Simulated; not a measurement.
**The first electron to leave Zr¹⁰⁺**

Zr¹⁰⁺ stands in [Ar] 3d10 4s2. From which sub-shell is an electron easiest to take? Each removal is a run of its own. The parent's configuration is the lowest that an earlier search found at this level.

Program: a radial shooting solver on a logarithmic mesh, Libxc functionals. Level of theory: scalar-relativistic Kohn-Sham, LDA (Slater exchange, Perdew-Wang correlation), spin-polarised, spherical densities, finite nucleus; open shells are filled with parallel spins first. These are calculated values, not measurements, unless marked.

3 further runs of the same task are left out: 3 set aside as unsound or not needed.

### 1 The atom as given

| Quantity | Value |
| --- | --- |
| element | zirconium (Z = 40) |
| charge | +10 |
| electrons | 30 |
| configuration | [Ar] 3d10 4s2 |
| nuclear rms radius | 4.2694 fm |

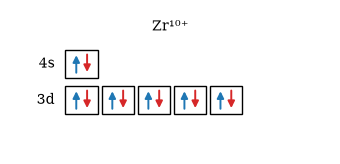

The shells outside the core, filled by Hund's rule for the drawing.

In the logs a row gives level, spin channel, occupation and eigenvalue; Etot, Ekin, Encl (electron-nucleus), Eh (Hartree) and Exc are energies, all in hartree; err is the last residual, it the number of iterations.

### 2 The parent, Zr¹⁰⁺

From an earlier run at this level the parent has E = -3564.102485 hartree and these outer levels (eV):

```
level  occupation  energy (eV)
   1s           2     -17985.6
   2s           2      -2649.0
   2p           6      -2384.4
   3s           2      -580.13
   3p           6      -493.65
   3d          10      -351.34
   4s           2      -207.12
```

### 3 Remove 4s: [Ar] 3d10 4s1

The run's settings:

```text
Z 40
configuration [Ar] 3d10 4s1
relativity scalar-relativistic
functional lda,pw
spin polarised
nucleus finite rms 4.2694 fm
c 137.035999084
```

The program printed:

```text
1s      1   1.0000        -662.02369520
2s      1   1.0000         -98.36934092
2p      1   3.0000         -88.65293611
3s      1   1.0000         -22.29772300
3p      1   3.0000         -19.11903303
3d      1   5.0000         -13.88917510
4s      1   1.0000          -8.41470704
1s      2   1.0000        -662.01270270
2s      2   1.0000         -98.36196983
2p      2   3.0000         -88.64554472
3s      2   1.0000         -22.28335102
3p      2   3.0000         -19.10339734
3d      2   5.0000         -13.87208127
4s      2   0.0000          -8.29437239
Etot -3556.143273495535
Ekin 3656.4356193982167
Encl -8339.80552421738
Eh 1230.794024055554
Exc -103.56739273192628
err 3.152845629173561e-10
it 15
```

E − E(parent) = 216.58 eV.

### 4 Remove 3d: [Ar] 3d9 4s2

Input: that of step 3 with these lines changed.

```diff
@@ -1,3 +1,3 @@
 Z 40
-configuration [Ar] 3d10 4s1
+configuration [Ar] 3d9 4s2
 relativity scalar-relativistic
```

The program printed:

```text
1s      1   1.0000        -662.90330265
2s      1   1.0000         -99.35320335
2p      1   3.0000         -89.62882215
3s      1   1.0000         -22.99238907
3p      1   3.0000         -19.81114106
3d      1   5.0000         -14.61657481
4s      1   1.0000          -8.59589524
1s      2   1.0000        -662.90191142
2s      2   1.0000         -99.29604391
2p      2   3.0000         -89.58459464
3s      2   1.0000         -22.92076223
3p      2   3.0000         -19.73957022
3d      2   4.0000         -14.53785014
4s      2   1.0000          -8.57966521
Etot -3550.386297111323
Ekin 3650.9550070715914
Encl -8307.680022451534
Eh 1208.705781814902
Exc -102.36706354628282
err 1.9713292831019767e-09
it 14
```

E − E(parent) = 373.24 eV.

### 5 Remove 3p: [Ne] 3s2 3p5 3d10 4s2

Input: that of step 4 with these lines changed.

```diff
@@ -1,3 +1,3 @@
 Z 40
-configuration [Ar] 3d9 4s2
+configuration [Ne] 3s2 3p5 3d10 4s2
 relativity scalar-relativistic
```

The program printed:

```text
1s      1   1.0000        -663.12985489
2s      1   1.0000         -99.28374360
2p      1   3.0000         -89.59964556
3s      1   1.0000         -22.97997302
3p      1   3.0000         -19.79967912
3d      1   5.0000         -14.57731557
4s      1   1.0000          -8.59455474
1s      2   1.0000        -663.08606404
2s      2   1.0000         -99.25143041
2p      2   3.0000         -89.55614986
3s      2   1.0000         -22.89948638
3p      2   2.0000         -19.71943736
3d      2   5.0000         -14.50558965
4s      2   1.0000          -8.57905114
Etot -3545.1822152235695
Ekin 3645.4508388369386
Encl -8297.383816282658
Eh 1209.0125600460283
Exc -102.26179782387874
err 3.3948988436494437e-09
it 14
```

E − E(parent) = 514.85 eV.

### 6 Remove 3s: [Ne] 3s1 3p6 3d10 4s2

The run's settings:

```text
Z 40
configuration [Ne] 3s1 3p6 3d10 4s2
relativity scalar-relativistic
functional lda,pw
spin polarised
nucleus finite rms 4.2694 fm
c 137.035999084
```

The program printed:

```text
1s      1   1.0000        -663.08582299
2s      1   1.0000         -99.27078084
2p      1   3.0000         -89.57048166
3s      1   1.0000         -22.98413089
3p      1   3.0000         -19.80109063
3d      1   5.0000         -14.57978193
4s      1   1.0000          -8.59502656
1s      2   1.0000        -663.03417455
2s      2   1.0000         -99.23138808
2p      2   3.0000         -89.53157656
3s      2   0.0000         -22.90033165
3p      2   3.0000         -19.72047190
3d      2   5.0000         -14.50783692
4s      2   1.0000          -8.58049565
Etot -3542.0014956700547
Ekin 3641.727084041829
Encl -8290.750142427867
Eh 1209.256009201859
Exc -102.23444648587594
err 2.3464380553912454e-09
it 14
```

E − E(parent) = 601.40 eV.

### 7 Summary of results

```
     case    final configuration  Δ-SCF (eV)  −ε of the level emptied (eV)
remove 4s          [Ar] 3d10 4s1      216.58                        207.12
remove 3d           [Ar] 3d9 4s2      373.24                        351.34
remove 3p  [Ne] 3s2 3p5 3d10 4s2      514.85                        493.65
remove 3s  [Ne] 3s1 3p6 3d10 4s2      601.40                        580.13
```

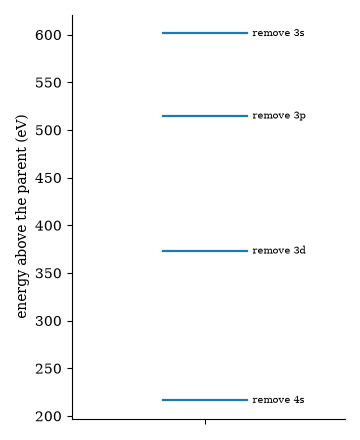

Cost of each removal (blue) and rearrangement (red).

What this shows: The 4s electron leaves first, at 216.58 eV; the next cheapest, 3d, costs 373.24 eV. 4s is also the highest occupied level of the parent. NIST lists 214.9 eV (semi-empirical), between the same two configurations. 

Run times: 5 timed runs behind this needed 0.18 to 0.2 s of wall time each (median 0.19 s), on one thread (processor not recorded).
